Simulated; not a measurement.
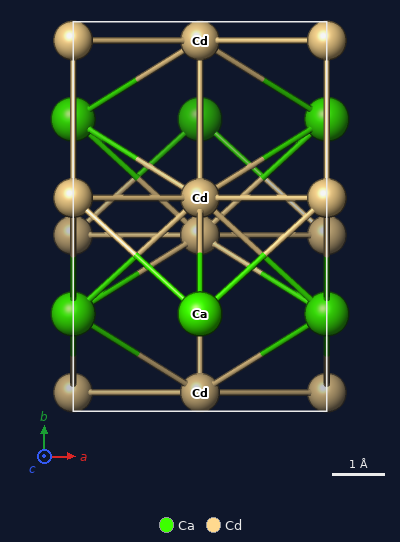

**Figure 1.** The structure as given in the input (ball-and-stick view of the cell 2 times as large as that of the calculation, set on its symmetry axes, along the c axis).

**Single-point calculation of CaCd$_{2}$**

The run: single-point calculation of CaCd$_{2}$ (6 atoms in the cell). Method and program: DFT PBE, scalar-relativistic, plane waves, PAW, no spin polarisation.

The structure derives from a Materials Project entry. It belongs to a series of runs on one base structure; here: structure listed in a database for this formula (Imma, No. 74). Figures and captions count atoms from 1; the log counts them from 0 in places.

**Log**
```
Engine: dft, aarch64-unknown-linux-gnu
Pseudopotentials: kind: paw
Pseudopotential: Ca, paw, valence charge 10, recommended cutoff 420 eV (normal), Ca.paw
Pseudopotential: Cd, paw, valence charge 20, recommended cutoff 420 eV (normal), Cd.paw
Functional definition: PBE
  parameter kappa = 0.804
  parameter beta = 0.06672455060314922
  exchange = pbe_x(kappa = kappa, mu = beta*pi^2/3)
  correlation = pbe_c(beta = beta)
Crystal: 6 atoms, lattice volume = 157.074 Å³
Basis set: ecut = 420 eV, 3083 PW (Γ), exchange–correlation on 90×90×90 points (8 copies of the dense FFT grid, shifted against one another)
Bands: 60, of which v1, the nominal top of the filled ones, is band 50 counted from 1 (49 counted from 0)
Symmetry: 8 space group operations
Space group: Imma (ITA 74), of the structure as read, at distance tolerance 5.4e-5 Å
k-points: 18 of 64
Non-local potential: Ca, projectors of the file, l = 0: 3, l = 1: 2, l = 2: 2
Non-local potential: Cd, projectors of the file, l = 0: 3, l = 1: 2, l = 2: 2, l = 3: 1
PAW form: soft (Blöchl's): semilocal exchange-correlation on the pseudo side does not see the compensation charge
PAW one-centre angular grid: Ca, 110 points (default); XC on 64 Gauss nodes
PAW one-centre angular grid: Cd, 590 points (default); XC on 64 Gauss nodes
Initial density: superposition of atomic densities (neutral atoms: chi_scale 0, normalization atom), corrected by the library's trained network
Initial wavefunctions: pseudopotential atomic-orbital guess
Functional: x = pbe(κ = 0.804, μ = 0.2195149727645171), c = pbe(β = 0.06672455060314922)
SCF iter   1: F=—  HF=-36653.556649 eV  |F-HF|=—  |Δ(HF+E_count)|=         —  Δρ=9.33e-4  dr2=2.28e-3  ethr=1.77e-3  ⟨swp⟩=9.2  Hψ=4386  notcnv=0  defer=2
preconditioner: auto → Kerker (q_TF=auto, 2.531 Å⁻¹)  [metal: Δε(μ)=0.080 eV  Ē_g=12.675 eV  σ=0.100 eV  W_gap=0.41  n_scr=40 (ndim 8)  ℏωp=23.7 eV  f_vac=0.000  D(μ)=3.75/eV (n_scr^D=16)]
SCF iter   2: F=—  HF=-36653.558771 eV  |F-HF|=—  |Δ(HF+E_count)|=   2.12e-3  Δρ=6.36e-4  dr2=1.10e-3  ethr=2.28e-6  ⟨swp⟩=2.7  Hψ=1854  notcnv=0  defer=3
SCF iter   3: F=—  HF=-36653.558729 eV  |F-HF|=—  |Δ(HF+E_count)|=   4.14e-5  Δρ=2.19e-4  dr2=1.75e-4  ethr=1.10e-6  ⟨swp⟩=2.0  Hψ=1132  notcnv=0  defer=3
SCF iter   4: F=—  HF=-36653.558697 eV  |F-HF|=—  |Δ(HF+E_count)|=   3.22e-5  Δρ=8.84e-5  dr2=1.21e-5  ethr=1.75e-7  ⟨swp⟩=2.0  Hψ=1459  notcnv=0  defer=3
SCF iter   5: F=—  HF=-36653.558566 eV  |F-HF|=—  |Δ(HF+E_count)|=   1.30e-4  Δρ=4.06e-5  dr2=3.45e-6  ethr=1.21e-8  ⟨swp⟩=2.0  Hψ=1853  notcnv=0  defer=3
SCF iter   6: F=—  HF=-36653.558567 eV  |F-HF|=—  |Δ(HF+E_count)|=   7.05e-8  Δρ=8.86e-6  dr2=3.13e-7  ethr=3.45e-9  ⟨swp⟩=2.0  Hψ=1449  notcnv=0  defer=3
SCF iter   7: F=-36653.558566 eV  HF=-36653.558567 eV  |F-HF|=1.83e-8  |Δ(HF+E_count)|=   2.01e-8  Δρ=2.70e-6  dr2=3.44e-8  ethr=1.00e-10  ⟨swp⟩=8.6  Hψ=4083  notcnv=0
SCF 1 converged in 7 iterations: F = -36653.558566 eV  dr2 = 3.44e-8
  greatest PAW one-centre occupation: 1.000 electrons in one spin orbital (limit 2), on the Cd atom at site 5 (counted from 0), in its partial waves of l = 0
SCF converged after 7 iterations
Free energy (F): -36653.558566 eV
Harris-Foulkes:  -36653.558567 eV  (|F-HF|=1.83e-8)
Internal energy: -36653.539557 eV  (E = F + TS)
E sigma→0 (E₀):  -36653.549062 eV
Entropy (-TS):   -0.019010 eV (-3.168 meV/atom)
Fermi energy:    10.568362 eV
--- Per-component energies (eV) ---
  E_band       = -2108.150158
  E_kinetic    = 2574.075451
  E_local      = -15920.917410  (includes V_loc(G=0)·N_el)
  E_nonlocal   = 251.240294
  E_hartree    = 7247.677477
  E_xc         = -984.212188
  E_vxc        = -1232.718192  (∫ρ·V_xc dr)
  E_paw        = -18040.481718  (= ΣΔE_a)
  E_vpaw       = -2275.181103  (= ΣTr[D̂ρ^β])
  E_aug_tail   = 0.000039  (compensation charges beyond the density's cutoff)
  E_ewald      = -11780.921504
  E_smearing   = -0.019010  (= −TS)
  E_closure    = 0.000000  (closes the sum)
  Σ components = -36653.558566   (vs F -36653.558566, Δ=0.00e0)
--- Forces (eV/Å), atoms counted from 1 ---
  atom   1  Ca     0.00000000     0.00000000     0.01575776
  atom   2  Ca     0.00000000     0.00000000    -0.01575776
  atom   3  Cd     0.00000000     0.08516025    -0.02786242
  atom   4  Cd     0.00000000    -0.08516025     0.02786242
  atom   5  Cd     0.00000000     0.08516025     0.02786242
  atom   6  Cd     0.00000000    -0.08516025    -0.02786242
  max |Σ_I F_I| component: 2.78e-17 eV/Å
--- Stress (GPa, compression-positive) ---
        1.568387       0.000000       0.000000
        0.000000       0.324991       0.000000
        0.000000       0.000000       1.284858
  P = ⅓ Tr σ = 1.0594 GPa (10.594 kbar)
--- Band table (eV; the first three rows and the last of 18) ---
  k-point 0: bands = ["-92.1465", "-92.1439", "-92.1419", "-92.1406", "-53.2043", "-53.2011", "-53.1991", "-53.1982", "-53.1968", "-53.1955", "-53.1892", "-53.1846", "-53.1671", "-53.1582", "-53.1553", "-53.1520", "-30.9956", "-30.9885", "-12.0400", "-12.0182", "-12.0050", "-11.9909", "-11.9897", "-11.9562", "1.4169", "1.4933", "1.5281", "1.5735", "1.6860", "1.7271", "1.7698", "1.7773", "1.9116", "1.9695", "1.9711", "2.0371", "2.0383", "2.0464", "2.2031", "2.2119", "2.3361", "2.5142", "2.5212", "2.5517", "3.5013", "7.3021", "8.4576", "9.6462", "10.0413", "10.6084", "10.7745", "11.1330", "12.0833", "12.3294", "13.0752", "13.4949", "14.0227", "14.2729", "14.3210", "14.9726"]
  k-point 1: bands = ["-92.1458", "-92.1434", "-92.1426", "-92.1410", "-53.2042", "-53.2023", "-53.2007", "-53.2000", "-53.1940", "-53.1927", "-53.1872", "-53.1804", "-53.1720", "-53.1591", "-53.1568", "-53.1520", "-30.9945", "-30.9895", "-12.0293", "-12.0183", "-12.0067", "-11.9932", "-11.9910", "-11.9678", "1.3639", "1.4529", "1.5423", "1.5893", "1.6165", "1.6636", "1.7080", "1.8198", "1.8282", "1.9231", "1.9761", "2.0183", "2.1590", "2.2308", "2.2711", "2.2853", "2.3011", "2.4258", "2.4960", "2.6743", "4.1117", "7.2547", "7.6189", "9.0986", "9.7636", "10.3989", "10.5802", "10.8722", "12.0479", "12.4959", "13.0190", "14.0709", "14.0795", "14.1429", "14.5367", "14.7573"]
  k-point 2: bands = ["-92.1442", "-92.1442", "-92.1422", "-92.1422", "-53.2038", "-53.2038", "-53.2012", "-53.2012", "-53.1912", "-53.1912", "-53.1820", "-53.1820", "-53.1688", "-53.1688", "-53.1538", "-53.1538", "-30.9919", "-30.9919", "-12.0178", "-12.0178", "-11.9978", "-11.9978", "-11.9908", "-11.9908", "1.3657", "1.3657", "1.5637", "1.5637", "1.6040", "1.6040", "1.6942", "1.6942", "1.9456", "1.9456", "1.9966", "1.9966", "2.1764", "2.1764", "2.3251", "2.3251", "2.3956", "2.3956", "2.6297", "2.6297", "5.7806", "5.7806", "7.8180", "7.8180", "9.3296", "9.3296", "11.3523", "11.3523", "12.1124", "12.1124", "13.7940", "13.7940", "13.9586", "13.9586", "14.7439", "14.7439"]
  k-point 17: bands = ["-92.1458", "-92.1445", "-92.1425", "-92.1399", "-53.2065", "-53.1998", "-53.1992", "-53.1987", "-53.1958", "-53.1903", "-53.1898", "-53.1882", "-53.1694", "-53.1565", "-53.1545", "-53.1529", "-30.9942", "-30.9898", "-12.0447", "-12.0269", "-11.9988", "-11.9988", "-11.9812", "-11.9537", "1.3940", "1.4695", "1.4891", "1.6207", "1.6941", "1.7050", "1.7497", "1.7862", "1.8714", "1.8781", "1.9411", "2.0560", "2.1215", "2.1448", "2.2136", "2.2863", "2.3298", "2.3952", "2.4872", "2.5394", "5.3735", "6.0175", "6.2718", "7.9245", "10.1762", "11.0263", "12.5543", "12.6441", "13.0401", "13.1589", "13.3797", "13.4301", "13.5678", "13.7398", "14.0735", "14.3106"]
```

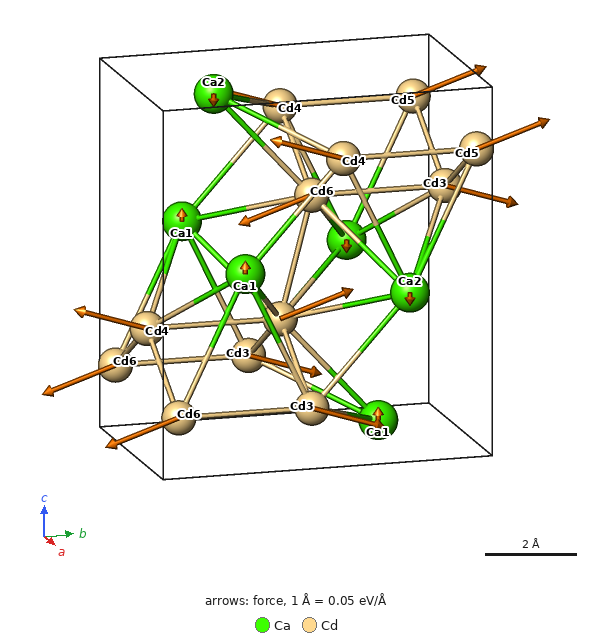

**Figure 2.** Forces on the atoms as orange arrows (ball-and-stick view of the cell 2 times as large as that of the calculation, set on its symmetry axes, seen slightly off an axis; atoms are numbered from 1 in the order of the input). The largest act on all 4 Cd atoms (0.09 eV/Å). The geometry is not a stationary point of this energy.

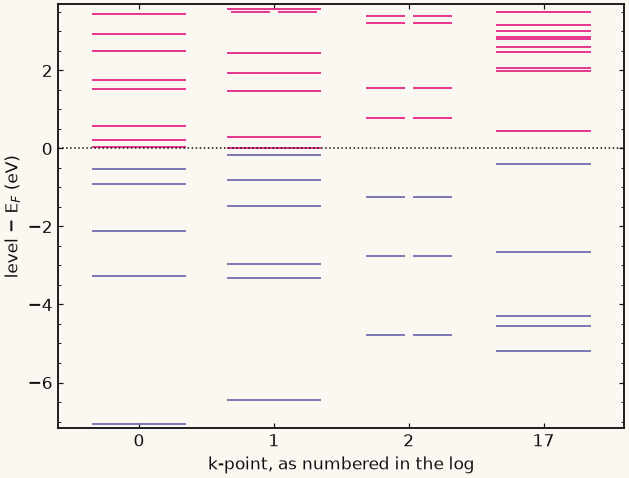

**Figure 3.** Kohn–Sham levels near the Fermi level (dotted) at the few k-points that the log prints; levels within 0.02 eV of each other stand side by side. The system is metallic on the full mesh.

The run was set up as follows.

**Input**
```yaml
crystal:
  lattice:
    - [-2.4689333412, 3.7888376829, 4.1978697491]
    - [2.4689333412, -3.7888376829, 4.1978697491]
    - [2.4689333412, 3.7888376829, -4.1978697491]
  atoms:
    - { symbol: Ca, position: [0.7914469, 0.5414469, 0.25] }
    - { symbol: Ca, position: [0.2085531, 0.4585531, 0.75] }
    - { symbol: Cd, position: [0.6166755, 0.16455174, 0.45212375] }
    - { symbol: Cd, position: [0.3833245, 0.83544826, 0.54787625] }
    - { symbol: Cd, position: [0.78757201, 0.83544826, 0.95212375] }
    - { symbol: Cd, position: [0.21242799, 0.16455174, 0.04787625] }
basis:
  ecutwfc: 420
kpoints:
  mp_grid: { grid: [4, 4, 4] }
hamiltonian:
  xc: pbe
scf:
  occupations: { method: gaussian, width: 0.1 }
  lower_state_search: "off"
output:
  forces: true
  stress: true
  eigenvalues: true
```

Launch command:
```bash
dft run input.yaml --threads 1 --pin off --max-ram 2560MiB --backend cpu --events-out ev --progress --plain --runs-dir out
```

**Results in brief**

```json
{"quantity": "outcome", "value": "converged"}
{"quantity": "space group (tolerance 0.01 Å)", "value": "Imma (74)"}
{"quantity": "electrons treated", "value": "100"}
{"quantity": "free energy", "value": "−36653.5586 eV"}
{"quantity": "Fermi energy", "value": "10.568 eV"}
{"quantity": "gap on the k-point mesh", "value": "none (metallic)"}
{"quantity": "pressure", "value": "1.06 GPa"}
{"quantity": "largest force (length of the vector)", "value": "0.090 eV/Å"}
{"quantity": "hardware", "value": "1 thread of Arm Neoverse V2, 24 GiB of memory available, shared host"}
{"quantity": "wall time", "value": "6.7 s"}
{"quantity": "peak memory", "value": "0.45 GiB"}
```
